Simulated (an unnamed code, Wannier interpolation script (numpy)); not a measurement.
# Strain and the Hall conductivities of CaHg, part 2 of 2

Aim: follow the Hall conductivities of CaHg as the cell is strained.

unnamed code; PBE, plane waves, spinors with spin–orbit coupling; Wannier interpolation.

So far, spin Hall conductivity: step 4 (interpolation on dense meshes) 28; step 7 (sums over the zone) 41.

## 8. Self-consistent run, the unnamed code

Level of this step: PBE plane-wave DFT on spinors with spin-orbit coupling, PAW potentials (unnamed code).

The cell is changed (volume strain -0.060, counted from the unstrained cell), and the chain is run anew.

The cell differs from the one that the last finished run ended in (a 3.828 → 3.678 Å, b 3.828 → 3.678 Å, c 3.828 → 3.678 Å).

Contents of input.yaml:

```yaml
crystal:
  lattice:
    - [3.67800757, 0.0, 0.0]
    - [0.0, 3.67800757, 0.0]
    - [0.0, 0.0, 3.67800757]
  atoms:
    - { symbol: Ca, position: [0.0, 0.0, 0.0] }
    - { symbol: Hg, position: [0.5, 0.5, 0.5] }
kpoints:
  mp_grid: { grid: [6, 6, 6] }
  band_path:
    path:
      - [0.0, 0.0, 0.0]
      - [0.0, 0.5, 0.0]
      - [0.5, 0.5, 0.0]
      - [0.0, 0.0, 0.0]
      - [0.5, 0.5, 0.5]
      - [0.0, 0.5, 0.0]
    npoints: 15
scf:
  occupations: { method: fermi_dirac, width: 0.05 }
  n_extra_bands: 24
  max_iter: 120
hamiltonian:
  xc: pbe
magnetization:
  noncollinear: true
  spin_orbit: true
output:
  write_bands: true
  eigenvalues: true
checkpoint:
  write: ck
```

The run is started by

```sh
> dft run input.yaml --threads 4 --pin off --max-ram 9216MiB --backend cpu --events-out ev --progress --plain --runs-dir out
```

Numbers of over 12 decimals in the logs are rounded to 6 here.

What it wrote:

```text
[...]
Crystal: 2 atoms, lattice volume = 49.755 Å³
Basis set: ecut = 420 eV, 949 PW (Γ)
Bands: 54, of which v1, the nominal top of the filled ones, is band 30 counted from 1 (29 counted from 0)
Symmetry: 48 space group operations + 48 with time reversal
[...]
k-points: 20 of 216
Projection manifold: j_resolved (fully-relativistic pseudo-atomic orbitals)
[...]
k-point 0: bands = [... 26 lower, 5.6257, 5.6257, 13.7535, 13.7535, 13.7535, 13.7535, 15.6045, 15.6045, ... 20 higher]
  k-point 1: bands = [... 26 lower, 5.6031, 5.6031, 12.9502, 12.9502, 13.7187, 13.7187, 15.0127, 15.0127, ... 20 higher]
  k-point 2: bands = [... 26 lower, 5.9956, 5.9956, 10.6635, 10.6635, 13.6454, 13.6454, 14.3297, 14.3297, ... 20 higher]
  k-point 19: bands = [... 26 lower, 10.3588, 10.3588, 10.5414, 10.5414, 11.3353, 11.3353, 11.3353, 11.3353, ... 20 higher]
[key lines of the parts left out:]
SCF converged after 9 iterations
Magnetization: |M| = 0.0000 μB,  M = (+0.0000, +0.0000, +0.0000) μB
Free energy (F): -15672.150444 eV
Fermi energy:    11.944591 eV
```

The job ended after 3.9 s (4 threads of Intel Xeon 6975P-C (Granite Rapids), shared host; peak memory 0.59 GiB; 14 s of CPU time).

This step gave:

* Fermi energy: 11.94 eV

The run, held to time reversal, converged; its Fermi energy lies at 11.94 eV on this program's zero.

## 9. Overlaps and projections

The Wannier step is made anew for this run.

Trial orbitals: Ca 4s, Ca 4p, Ca 3d, Hg 6s, Hg 6p and Hg 5d (36 spinor functions). The windows are counted from the Fermi energy of the run before: outer to 29.2 eV above it, frozen to 3.0 eV.

input.yaml, the sections that differ from step 8:

```yaml
kpoints:
  mp_grid: { grid: [6, 6, 6] }
checkpoint:
  read: ck
output:
  wannier:
    kmesh: [4, 4, 4]
    projections:
      - { species: Ca, l: s, shell: 4 }
      - { species: Ca, l: p, shell: 4 }
      - { species: Ca, l: d, shell: 3 }
      - { species: Hg, l: s, shell: 6 }
      - { species: Hg, l: p, shell: 6 }
      - { species: Hg, l: d, shell: 5 }
    seedname: w
    disentanglement:
      window: [3.38, 41.14]
      frozen_window: [3.38, 14.94]
      conv_tol: 1.0e-07
      mix: 1.0
    minimise: true
    conv_tol: 1.0e-05
    max_iter: 1500
    write_tb: true
# crystal, scf, hamiltonian, magnetization: as in step 8
```

What it wrote:

```text
[...]
Crystal: 2 atoms, lattice volume = 49.755 Å³
Basis set: ecut = 420 eV, 949 PW (Γ)
Bands: 54, of which v1, the nominal top of the filled ones, is band 30 counted from 1 (29 counted from 0)
Symmetry: 48 space group operations + 48 with time reversal
[...]
k-points: 20 of 216
Projection manifold: j_resolved (fully-relativistic pseudo-atomic orbitals)
[...]
k-point 2: bands = [... 26 lower, 5.9955, 5.9955, 10.6635, 10.6635, 13.6455, 13.6455, 14.3297, 14.3297, ... 20 higher]
  k-point 19: bands = [... 26 lower, 10.3587, 10.3587, 10.5414, 10.5414, 11.3353, 11.3353, 11.3353, 11.3353, ... 20 higher]
Wannier search: line search 1 of at most 1500: gauge-dependent spread (as the search counts it) 22.6451897 Å², largest recent change 9.4e0 Å² and fall left 9.5e-2 Å² against conv_tol 1.0e-5 Å², 0 stops escaped
[key lines of the parts left out:]
SCF converged after 3 iterations
Magnetization: |M| = 0.0000 μB,  M = (+0.0000, +0.0000, +0.0000) μB
Free energy (F): -15672.150444 eV
Fermi energy:    11.944594 eV
```

Wall time 11 s (4 threads); peak memory 0.81 GiB.

This step gave:

```yaml
gauge_invariant_spread: 34.95 Å²
total_spread: 43.25 Å²
line_searches_of_the_spread: 39
subspace_iterations: 51
mean_miss_of_frozen_states_between_mesh_points: 0.004836 eV
```

The run warns that some states missed the solver's threshold; the test on the path below shows whether that reached the model.

## 10. Sums over the zone

The script again builds its own model from the overlaps and sums it.

Contents of berry.in:

```
seed = w
model = projections
fermi_energy = 11.94459
temperature = 300
threads = 4
electrons = 14
meshes = 28 28 28  56 56 56  84 84 84
reduce_mesh = true
outer_window = 3.38 40.88
frozen_window = 3.38 14.94
subspace_iterations = 15
spread_steps = 150
start = atomic
l_leaves_out = 2 5  # p shells of the metals
broadening = 0.1
bands_file = bands.tsv
path = 0 0 0  0 0.5 0  0.5 0.5 0  0 0 0  0.5 0.5 0.5  0 0.5 0
check_window = 1.5
```

The run is started by

```sh
> python berry.py berry.in
```

What it wrote:

```text
Wannier interpolation of Berry-phase quantities

 bands 88, functions 36, k-points 64 (4 4 4), neighbours 6
 states in the outer window: 64 to 70; frozen: 16 to 20
 subspace: Omega_I = 35.0190 A^2 after 15 iterations; least singular value of the projections 9.42e-02; spread descent 45 steps; share on the trial orbitals 0.9871
 total spread 57.2804 A^2
   n      centre (A)                     spread (A^2)
   1    0.0000    0.0000    0.0000     2.1125
   2   -0.0001    0.0001    0.0000     2.1125
   3    0.0000    0.0000   -0.0003     2.7230
   4    0.0000    0.0000   -0.0003     2.7230
   5    0.0000    0.0000    0.0000     2.7233
   6    0.0001    0.0000    0.0000     2.7233
[...]
sums are averaged over 96 operations of the point group (48 with time reversal)
 Fermi level of the model for 14 electrons at 300 K: 11.8869 eV (-58 meV from the typed one)

 bands on the path within 1.5 eV of the Fermi level: miss against the run's own, r.m.s. 31.1 meV, largest 75 meV (364 levels)
 model ready after 7 s

 anomalous Hall conductivity at the Fermi level (S/cm)
   mesh            T = 0: yz          zx          xy    |  T: yz          zx          xy       seconds   points summed
   28   28   28          0.0         0.0         0.0  |         0.0         0.0         0.0      12.2     21952
   56   56   56          0.0         0.0         0.0  |         0.0         0.0         0.0       4.4      7680
   84   84   84          0.0         0.0         0.0  |         0.0         0.0         0.0      10.2     18304
 mesh 28 28 28: spin Hall z:xy x:yz y:zx       9.7       9.7       9.7; orbital     686.9     686.9     686.9; Nernst   0.000   0.000   0.000
 mesh 56 56 56: spin Hall z:xy x:yz y:zx       9.6       9.6       9.6; orbital     685.9     685.9     685.9; Nernst   0.000   0.000   0.000
 mesh 84 84 84: spin Hall z:xy x:yz y:zx       9.9       9.9       9.9; orbital     686.1     686.1     686.1; Nernst   0.000   0.000   0.000
 largest part removed by the averaging on the shifted mesh 28 28 28 (noise of model and mesh): ahc 0, shc 3, ohc 3

 at the Fermi level, T = 300 K: states below 14.001, density of states 1.202 /eV a cell
[...]
plasma energies xx yy zz (eV):    5.670    5.670    5.670
[...]
spin Hall conductivity ((hbar/e) S/cm); rows current, columns field
   x         0.0        0.0        0.0
             0.0        0.0        9.9
             0.0       -9.9        0.0
   y         0.0        0.0       -9.9
             0.0        0.0        0.0
             9.9        0.0        0.0
   z         0.0        9.9        0.0
            -9.9        0.0        0.0
             0.0        0.0        0.0
 orbital (atom-centred) Hall conductivity ((hbar/e) S/cm); rows current, columns field
   x         0.0        0.0        0.0
             0.0        0.0      686.1
             0.0     -686.1        0.0
   y         0.0        0.0     -686.1
             0.0        0.0        0.0
           686.1        0.0        0.0
   z         0.0      686.1        0.0
          -686.1        0.0        0.0
             0.0        0.0        0.0
[...]
done after 34 s
```

Run time: 34 s. Hardware: 4 threads; peak memory 0.32 GiB; 2 min of CPU time.

Counting electrons on the dense mesh moves the Fermi energy by -58 meV from the typed one; the mesh and smearing of the self-consistent run and the miss of the model all enter. All sums of the script use the moved value.

The model follows the run's bands within 1.5 eV of the Fermi energy to 31 meV r.m.s. and 75 meV at worst, inside the 50 and 400 meV that were set as limits.

On the meshes from coarse to fine the spin Hall component z:xy at 300 K reads 10, 10 and 10 (hbar/e) S/cm. The value is small.

## 11. Side by side

| run | spin Hall conductivity ((hbar/e) S/cm) | miss along the path near the Fermi energy, r.m.s. (eV) | core-minutes |
| --- | --- | --- | --- |
| unstrained | 28 | 0.0239 | 3.1 |
| volume strain +0.060 | 41 | 0.0226 | 2.9 |
| volume strain -0.060 | 10 | 0.0311 | 3.3 |

The runs together, line z:xy. Spin Hall conductivity, z:xy against shift of the Fermi energy, zero at the neutral filling; values in (hbar/e) S/cm:

| shift of the Fermi energy (eV) | unstrained | volume strain +0.060 | volume strain -0.060 |
| --- | --- | --- | --- |
| -1.4 | 5 | 2.70 | 13.2 |
| -1.2 | 5.10 | 2.20 | 28.6 |
| -1.0 | 34.4 | 3 | 97.3 |
| -0.8 | 78.1 | 40.3 | 99.6 |
| -0.6 | 16.3 | -4.90 | 37.7 |
| -0.4 | -40.7 | -0.9 | -74.5 |
| -0.2 | -84.7 | -72.4 | -90.6 |
| 0.0 | 27.7 | 40.8 | 9.90 |
| 0.2 | 77.8 | 88.3 | 59.4 |
| 0.4 | 102 | 108 | 85.6 |
| 0.6 | 109 | 110 | 97.8 |
| 0.8 | 99 | 92.5 | 96.5 |
| 1.0 | 67.3 | 51.4 | 75.8 |
| 1.2 | 8.90 | -10.0 | 29.2 |
| 1.4 | -61.5 | -29.4 | -44.1 |

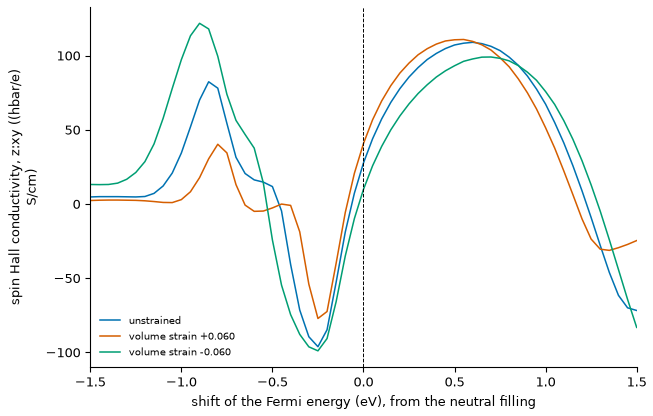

Spin Hall conductivity, z:xy against shift of the Fermi energy.

The three components z:xy, x:yz and y:zx, in (ħ/e) S/cm:

| run | z:xy | x:yz | y:zx |
| --- | --- | --- | --- |
| unstrained | 28 | 28 | 28 |
| volume strain +0.060 | 41 | 41 | 41 |
| volume strain -0.060 | 10 | 10 | 10 |

## 12. Results

- spin Hall conductivity z:xy, unstrained: 28 (hbar/e) S/cm
- spin Hall conductivity z:xy, volume strain +0.060: 41 (hbar/e) S/cm
- spin Hall conductivity z:xy, volume strain -0.060: 10 (hbar/e) S/cm

The three components, equal by symmetry, span 10 to 41 (ħ/e) S/cm over the 3 runs whose values stand. Atoms moved with the cell and were not relaxed. The key l_leaves_out is set in some of the runs alone, so the orbital Hall values in their logs rest on different operators. Some of the Wannier steps also ran the program's own minimisation, which adds to their cost and isn't used in the sums. Only the intrinsic part is computed; wherever there are carriers, scattering adds side-jump and skew parts of either sign. The cell comes from a database of computed structures and need not be a phase that has been made.

[Logs and program files are shortened in this print: banners, set-up blocks, solver, clock and traceback lines can be left out without a mark of their own.]

[Logs are printed without paths, hosts, clocks, repeated set-up lines and the standing remarks that a program may print on its own settings, such as how far it seeks lower states.]

[Hosts, paths, dates, database ids (printed as entryN), source tags and the programs' standing remarks are cut or masked in the printed files.]

[Where a cell is said to come from a database of computed structures, the database is the Materials Project.]

[Lattice constants of own cells that a recipe calls measured were typed without a cited source.]
